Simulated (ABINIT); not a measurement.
# Bands of PbSe along high-symmetry lines

Clausthalite (PbSe) (space group Fm3̄m, No. 225), a = 6.121 Å. The plot shows bands calculated in ABINIT with the LDA functional (a plane-wave cutoff of 1306 eV). Dots are the computed points. Zero is the top of the valence band.

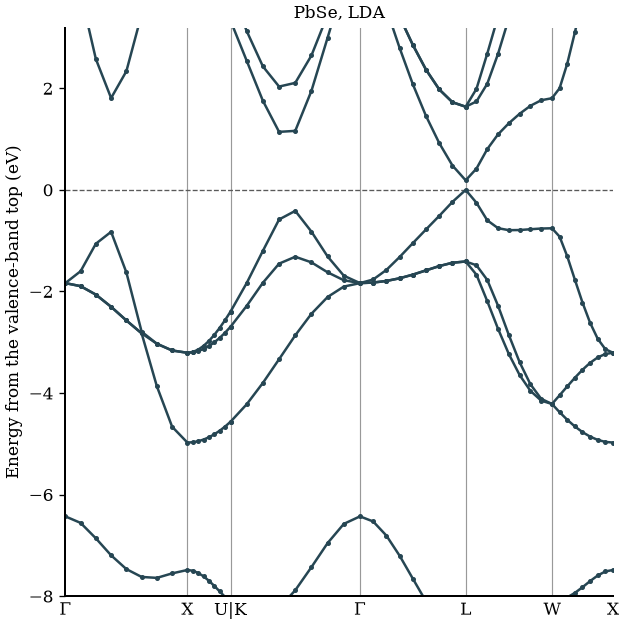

## Questions

1. Where on the path is the highest filled state?
2. Where is the bottom of the conduction band?
3. Is the gap on this path direct, and how large is it?

## Answers

1. At L.
2. At L.
3. Direct, 0.19 eV.

The run leaves out spin–orbit coupling, which for Pb splits and shifts bands noticeably.

Measured cost of this study's runs, whether or not they are used above (ABINIT, LDA, PbSe, 2 atoms, cutoff 48 Ha), all on 8 MPI ranks of Arm Neoverse N1, shared host:

| run | k-mesh | wall time |
| --- | --- | --- |
| SCF | 6×6×6 | 35 s |
| bands | – | 69 s |

Each time is that of one step. Some steps read the files of earlier runs, which need not all be listed here.
